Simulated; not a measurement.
# SiH₄ (singlet): correlated methods under varied settings at scale of all distances = 1.475

What do other methods and options give for SiH₄ (singlet) at this geometry, and how long do they take?

Method: the settings change from run to run; program: unnamed code, Gaussian basis.

17 further runs of the same task are left out: 1 for a known fault of the program, 12 that didn't finish, 4 set aside as unsound or not needed.

**1. What is computed**

The geometry derives from a PBE0/def2-TZVP stationary point (not a proven minimum). All distances are scaled together.

5 atoms, charge 0, spin multiplicity 1.

Atoms are counted from 1 here; the program's logs count them from 0.

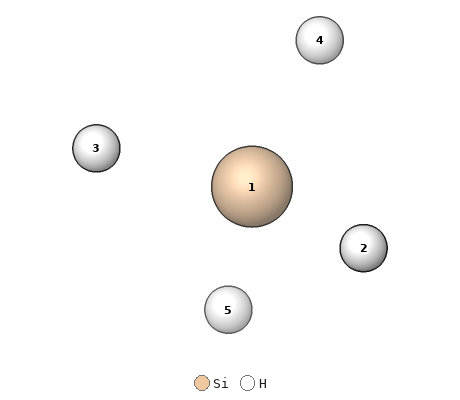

The geometry (silicon light orange, hydrogen white); atoms are numbered from 1 in the order of the file.

**2. CCSD on UHF/cc-pVDZ**

Contents of in.yaml:

```yaml
crystal:
  periodic: [false, false, false]
  atoms:
    - {symbol: Si, position_ang: [0.000000, 0.000000, 0.000000]}
    - {symbol: H, position_ang: [1.262379, 1.266649, 1.263825]}
    - {symbol: H, position_ang: [-1.267838, -1.260276, 1.264732]}
    - {symbol: H, position_ang: [-1.260727, 1.261914, -1.270195]}
    - {symbol: H, position_ang: [1.266186, -1.268287, -1.258362]}
basis:
  gaussian: {orbitals: cc-pVDZ}
magnetization: {spin_polarized: true, initial_magnetization: 0}
correlation: {method: ccsd, electrons: outside_noble_gas}
accuracy: high
```

The run is started by

```console
> dft run in.yaml --threads 1 --pin off --events-out ev --progress --plain --max-ram 2393MiB
```

Output:

```text
Functional definition: HF
  name "HF"
  cite "Fock, Z. Phys. 61, 126 (1930) doi:10.1007/BF01340294"
  parent pbe
  exchange = exact_x
  correlation = 0
786 factors; integrals over basis functions are off by at most 3.5e-9 eV
mean field evaluation 1: about -7916.1164 eV, gradient 6.2e0 eV
mean field evaluation 2: about -7916.1259 eV, gradient 6.2e0 eV
mean field evaluation 4: about -7916.6208 eV, gradient 7.3e-1 eV
mean field evaluation 8: about -7916.6299 eV, gradient 1.7e-4 eV
mean field evaluation 16: about -7916.8928 eV, gradient 1.9e0 eV
mean field evaluation 32: about -7916.6134 eV, gradient 8.3e-1 eV
mean field evaluation 64: about -7916.6299 eV, gradient 4.4e-8 eV
mean field evaluation 96: about -7917.0142 eV, gradient 1.0e-1 eV
mean field evaluation 128: about -7916.9559 eV, gradient 4.6e-1 eV
mean field evaluation 160: about -7917.0152 eV, gradient 4.2e-6 eV
mean field -7917.06253152 eV, -290.9466816556 hartree, gradient 2.8e-8 eV, S^2 1.089405; 14 other end points of the search recorded, 0 dependent functions left out
determinant -7917.06253152 eV, -290.9466816556 hartree, with singles and doubles -7921.67700031 eV, -291.1162602558 hartree
determinant -7917.01520091 eV, -290.9449422876 hartree, with singles and doubles -7921.65695384 eV, -291.1155235616 hartree
determinant -7914.46071520 eV, -290.8510666693 hartree, with singles and doubles -7918.21521882 eV, -290.9890421326 hartree
determinant -7917.06253152 eV, -290.9466816556 hartree, with singles and doubles -7921.71159460 eV, -291.1175315727 hartree
determinant -7917.01520091 eV, -290.9449422876 hartree, with singles and doubles -7921.70551335 eV, -291.1173080907 hartree
determinant -7916.97308771 eV, -290.9433946563 hartree, with singles and doubles -7921.68905566 eV, -291.1167032818 hartree
determinant -7916.97308771 eV, -290.9433946563 hartree, with singles and doubles -7921.72033544 eV, -291.1178527924 hartree
determinant -7916.62985664 eV, -290.9307811470 hartree, with singles and doubles -7921.78763373 eV, -291.1203259590 hartree
5 core orbitals not correlated: weight in the atoms' cores, before any rotation towards them, 1.000 or more for the frozen orbitals, at most 0.000 for the correlated occupied ones
reference -7917.06253152 eV, -290.9466816556 hartree; 4, 4 occupied and 29, 29 virtual orbitals, 786 factors
second order -2.55084795 eV of doubles, -0.00000000 eV of singles
cycle   1  -4.64906666 eV  change   -3.6e-6 eV  update   3.8e-6
cycle   2  -4.64907407 eV  change   -7.4e-6 eV  update   2.7e-6
cycle   3  -4.64907749 eV  change   -3.4e-6 eV  update   1.1e-6
cycle   4  -4.64907963 eV  change   -2.1e-6 eV  update   6.5e-7
cycle   5  -4.64908032 eV  change   -6.8e-7 eV  update   3.3e-7
cycle   6  -4.64908135 eV  change   -1.0e-6 eV  update   2.4e-7
cycle   7  -4.64908180 eV  change   -4.5e-7 eV  update   1.3e-7
cycle   8  -4.64908216 eV  change   -3.6e-7 eV  update   9.4e-8
cycle   9  -4.64908231 eV  change   -1.5e-7 eV  update   7.0e-8
cycle  10  -4.64908231 eV  change    1.8e-9 eV  update   1.9e-7
cycle  11  -4.64908261 eV  change   -3.1e-7 eV  update   8.1e-8
cycle  12  -4.64908271 eV  change   -9.9e-8 eV  update   3.5e-8
cycle  13  -4.64908277 eV  change   -5.5e-8 eV  update   1.6e-8
cycle  14  -4.64908278 eV  change   -9.3e-9 eV  update   6.5e-9
cycle  15  -4.64908277 eV  change    1.8e-9 eV  update   3.1e-9
cycle  16  -4.64908277 eV  change  -1.8e-10 eV  update   1.8e-9
cycle  17  -4.64908278 eV  change  -2.5e-10 eV  update  9.3e-10
cycle  18  -4.64908278 eV  change  -7.5e-10 eV  update  5.5e-10
cycle  19  -4.64908278 eV  change  -4.2e-10 eV  update  2.3e-10
cycle  20  -4.64908278 eV  change  -4.9e-10 eV  update  1.3e-10
WARN: the results are in doubt because among natural orbitals full CI differs from the method by -0.191 eV
Total energy: -7921.71161430 eV, -291.1175322964 hartree
In doubt: among natural orbitals full CI differs from the method by -0.191 eV
```

Run time: 4.2 s. Hardware: 1 thread of Intel Xeon Platinum 8488C, shared host.

From the report: ⟨S²⟩ of the determinant 1.089 (pure singlet: 0.00); correlation -4.6491 eV; T1 0.137; largest double amplitude 0.12. The determinant is far from a pure spin state, so its energy mixes those of several spin states (harmless only where they are near-degenerate, as at dissociation). Mind the lines of doubt at the end of the log.

**3. HF/aug-cc-pVDZ**

in.yaml, as its differences from that of step 2:

```diff
@@ -9,5 +9,5 @@
 basis:
-  gaussian: {orbitals: cc-pVDZ}
-magnetization: {spin_polarized: true, initial_magnetization: 0}
-correlation: {method: ccsd, electrons: outside_noble_gas}
-accuracy: high
+  gaussian: {orbitals: aug-cc-pVDZ}
+magnetization: {spin_polarized: false}
+hamiltonian: {xc: hf, pseudopotentials: {relativity: none}}
+output: {orbitals: {seedname: orbitals}}
```

Launched as before.

Output:

```text
Functional definition: HF
  name "HF"
  cite "Fock, Z. Phys. 61, 126 (1930) doi:10.1007/BF01340294"
  parent pbe
  exchange = exact_x
  correlation = 0
696 factors; their error is unknown
mean field evaluation 1: about -7915.8511 eV, gradient 8.7e0 eV
mean field evaluation 2: about -7916.3746 eV, gradient 3.0e0 eV
mean field evaluation 4: about -7916.4489 eV, gradient 8.5e-2 eV
mean field evaluation 8: about -7916.1340 eV, gradient 8.7e0 eV
mean field -7916.73015487 eV, -290.9344670389 hartree, gradient 1.3e-5 eV, S^2 0.000000; 0 other end points of the search recorded, 0 dependent functions left out
reference -7916.73015487 eV, -290.9344670389 hartree; 9, 9 occupied and 54, 54 virtual orbitals, 696 factors
Total energy: -7916.73015487 eV, -290.9344670389 hartree
```

Run time: 0.27 s. Hardware: 1 thread of Intel Xeon Platinum 8488C, shared host.

**4. NEVPT4(SD)(2,5)/cc-pVDZ**

in.yaml, as its differences from that of step 3:

```diff
@@ -9,5 +9,3 @@
 basis:
-  gaussian: {orbitals: aug-cc-pVDZ}
-magnetization: {spin_polarized: false}
-hamiltonian: {xc: hf, pseudopotentials: {relativity: none}}
-output: {orbitals: {seedname: orbitals}}
+  gaussian: {orbitals: cc-pVDZ, fitting: {mean_field: def2-universal-jkfit}}
+correlation: {method: fic_nevpt4_sd, electrons: outside_noble_gas, active_space: {window: {electrons: 2, orbitals: 5}, states: [{multiplicity: 1, weights: [0.5, 0.5, 0.5]}], root: 0}}
```

Launched as before.

Output:

```text
Functional definition: HF
  name "HF"
  cite "Fock, Z. Phys. 61, 126 (1930) doi:10.1007/BF01340294"
  parent pbe
  exchange = exact_x
  correlation = 0
200 factors; integrals over basis functions are off by at most 5.5e-1 eV
mean field evaluation 1: about -7916.1255 eV, gradient 8.9e0 eV
mean field evaluation 2: about -7916.5735 eV, gradient 2.9e0 eV
mean field evaluation 4: about -7916.6344 eV, gradient 1.1e-1 eV
mean field -7916.63456726 eV, -290.9309542591 hartree, gradient 1.1e-6 eV, S^2 0.000000; 0 other end points of the search recorded, 0 dependent functions left out; unrestricted orbitals would lower it
reference -7916.63456726 eV, -290.9309542591 hartree; 9, 9 occupied and 29, 29 virtual orbitals, 200 factors
state -7917.44061487 eV, -290.9605759624 hartree
state -7912.64139159 eV, -290.7842077600 hartree
state -7911.21814614 eV, -290.7319044544 hartree
state -7917.44061487 eV, -290.9605759624 hartree; corrected -7921.73865153 eV, -291.1185258962 hartree
state -7912.64139159 eV, -290.7842077600 hartree; corrected -7917.74936882 eV, -290.9719224610 hartree
state -7911.21814614 eV, -290.7319044544 hartree; corrected -7916.74665749 eV, -290.9350734993 hartree
Total energy: -7921.73865153 eV, -291.1185258962 hartree
```

It took 1.5 s on 1 thread of Intel Xeon Platinum 8488C, shared host.

From the report: 25 determinants; active occupations (of the averaged states) 1.26, 0.33, 0.33, 0.07, 0.00.

**5. BCCD(T) on UHF/6-31++G****

Contents of in.yaml:

```yaml
crystal:
  periodic: [false, false, false]
  atoms:
    - {symbol: Si, position_ang: [0.000000, 0.000000, 0.000000]}
    - {symbol: H, position_ang: [1.262379, 1.266649, 1.263825]}
    - {symbol: H, position_ang: [-1.267838, -1.260276, 1.264732]}
    - {symbol: H, position_ang: [-1.260727, 1.261914, -1.270195]}
    - {symbol: H, position_ang: [1.266186, -1.268287, -1.258362]}
basis:
  gaussian: {orbitals: "6-31++G**"}
magnetization: {spin_polarized: true, initial_magnetization: 0}
correlation: {method: bccd_t, electrons: valence}
accuracy: high
output: {forces: true}
```

The command is unchanged.

Output:

```text
Functional definition: HF
  name "HF"
  cite "Fock, Z. Phys. 61, 126 (1930) doi:10.1007/BF01340294"
  parent pbe
  exchange = exact_x
  correlation = 0
935 factors; integrals over basis functions are off by at most 4.8e-9 eV
mean field evaluation 1: about -7915.4167 eV, gradient 5.9e0 eV
mean field evaluation 2: about -7915.4244 eV, gradient 5.9e0 eV
mean field evaluation 4: about -7915.9338 eV, gradient 7.3e-1 eV
mean field evaluation 8: about -7915.9425 eV, gradient 1.3e-4 eV
mean field evaluation 16: about -7916.0554 eV, gradient 8.1e-1 eV
mean field evaluation 32: about -7916.3960 eV, gradient 3.7e-1 eV
mean field evaluation 64: about -7916.3724 eV, gradient 1.3e-1 eV
mean field evaluation 96: about -7916.2355 eV, gradient 1.4e0 eV
mean field evaluation 128: about -7916.3565 eV, gradient 6.5e-2 eV
mean field -7916.41098128 eV, -290.9227376258 hartree, gradient 1.4e-8 eV, S^2 1.122606; 9 other end points of the search recorded, 0 dependent functions left out
determinant -7916.41098128 eV, -290.9227376258 hartree, with singles and doubles -7920.75161799 eV, -291.0822530828 hartree
determinant -7916.37398586 eV, -290.9213780693 hartree, with singles and doubles -7920.71553604 eV, -291.0809270955 hartree
determinant -7913.87803911 eV, -290.8296537180 hartree, with singles and doubles -7917.40053609 eV, -290.9591030944 hartree
determinant -7916.41098128 eV, -290.9227376258 hartree, with singles and doubles -7920.77020319 eV, -291.0829360764 hartree
determinant -7916.37398586 eV, -290.9213780693 hartree, with singles and doubles -7920.76038236 eV, -291.0825751677 hartree
5 core orbitals not correlated: weight in the atoms' cores, before any rotation towards them, 1.000 or more for the frozen orbitals, at most 0.000 for the correlated occupied ones
reference -7916.41098128 eV, -290.9227376258 hartree; 4, 4 occupied and 38, 38 virtual orbitals, 935 factors
second order -2.31979491 eV of doubles, -0.00000000 eV of singles
cycle   1  -4.62634414 eV  change   -2.7e-1 eV  update   8.6e-2
cycle   2  -4.49338857 eV  change    1.3e-1 eV  update   4.2e-2
cycle   3  -4.38728989 eV  change    1.1e-1 eV  update   2.7e-2
cycle   4  -4.37890925 eV  change    8.4e-3 eV  update   1.7e-2
cycle   5  -4.42111035 eV  change   -4.2e-2 eV  update   1.2e-2
cycle   6  -4.42165792 eV  change   -5.5e-4 eV  update   5.2e-3
cycle   7  -4.42065883 eV  change    1.0e-3 eV  update   2.6e-3
cycle   8  -4.41693269 eV  change    3.7e-3 eV  update   1.2e-3
cycle   9  -4.41642870 eV  change    5.0e-4 eV  update   5.2e-4
cycle  10  -4.41751406 eV  change   -1.1e-3 eV  update   2.5e-4
cycle  11  -4.41732040 eV  change    1.9e-4 eV  update   1.2e-4
cycle  12  -4.41734056 eV  change   -2.0e-5 eV  update   4.1e-5
cycle  13  -4.41733601 eV  change    4.6e-6 eV  update   1.6e-5
cycle  14  -4.41735676 eV  change   -2.1e-5 eV  update   7.4e-6
cycle  15  -4.41735971 eV  change   -2.9e-6 eV  update   3.5e-6
cycle  16  -4.41735994 eV  change   -2.3e-7 eV  update   1.8e-6
cycle  17  -4.41735797 eV  change    2.0e-6 eV  update   7.7e-7
cycle  18  -4.41735647 eV  change    1.5e-6 eV  update   3.8e-7
cycle  19  -4.41735641 eV  change    6.2e-8 eV  update   1.7e-7
cycle  20  -4.41735613 eV  change    2.8e-7 eV  update   9.4e-8
cycle  21  -4.41735519 eV  change    9.5e-7 eV  update   2.2e-7
cycle  22  -4.41735501 eV  change    1.7e-7 eV  update   1.1e-7
cycle  23  -4.41735492 eV  change    9.1e-8 eV  update   5.2e-8
cycle  24  -4.41735495 eV  change   -2.8e-8 eV  update   2.6e-8
cycle  25  -4.41735499 eV  change   -4.1e-8 eV  update   1.4e-8
cycle  26  -4.41735500 eV  change   -9.8e-9 eV  update   6.8e-9
cycle  27  -4.41735500 eV  change    1.5e-9 eV  update   4.1e-9
cycle  28  -4.41735499 eV  change    5.5e-9 eV  update   2.2e-9
cycle  29  -4.41735499 eV  change    1.6e-9 eV  update  9.5e-10
cycle  30  -4.41735499 eV  change   6.9e-11 eV  update  5.4e-10
cycle  31  -4.41735499 eV  change   1.3e-10 eV  update  3.6e-10
cycle  32  -4.41735499 eV  change   3.3e-10 eV  update  2.1e-10
perturbative correction -0.25797845 eV, -0.0094805333 hartree
the calculation of the forces begins
Total energy: -7921.08631472 eV, -291.0945529608 hartree
Atom 0 at     0.000000     0.000000     0.000000 Å, force     0.000000    -0.000000    -0.000001 eV/Å
Atom 1 at     1.262379     1.266649     1.263825 Å, force    -1.607277    -1.612714    -1.609106 eV/Å
Atom 2 at    -1.267838    -1.260276     1.264732 Å, force     1.614227     1.604599    -1.610260 eV/Å
Atom 3 at    -1.260727     1.261914    -1.270195 Å, force     1.605174    -1.606685     1.617216 eV/Å
Atom 4 at     1.266186    -1.268287    -1.258362 Å, force    -1.612124     1.614800     1.602150 eV/Å
Dipole moment:    -0.000000     0.000000     0.000000 e Å
```

Run time: 12 s. Hardware: 1 thread of Intel Xeon Platinum 8488C, shared host; peak memory 0.35 GiB.

From the report: ⟨S²⟩ of the determinant 1.123 (pure singlet: 0.00); correlation -4.6753 eV; largest double amplitude 0.10. The determinant is far from a pure spin state, so its energy mixes those of several spin states (harmless only where they are near-degenerate, as at dissociation).

**6. All runs side by side**

 † marks a result that the program doubts.

| level | correlated | functions | energy (eV) | time |
| --- | --- | --- | --- | --- |
| CCSD on UHF/cc-pVDZ † | outside noble gas | 38 | -7921.7116 | 4.2 s |
| HF/aug-cc-pVDZ |  | 63 | -7916.7302 | 0.27 s |
| NEVPT4(SD)(2,5)/cc-pVDZ (lowest root of an average) | outside noble gas | 38 | -7921.7387 | 1.5 s |
| BCCD(T) on UHF/6-31++G** | valence | 47 | -7921.0863 | 12 s |

**7. Outcome**

```
quantity                           value
    runs                               4
quickest          HF/aug-cc-pVDZ, 0.27 s
 slowest  BCCD(T) on UHF/6-31++G**, 12 s
```

Total energies in different bases, with other cores or another treatment of relativity can't be set against each other. BCCD(T) on UHF/6-31++G** took 44 times as long as HF/aug-cc-pVDZ; the jobs differ in more than the method.
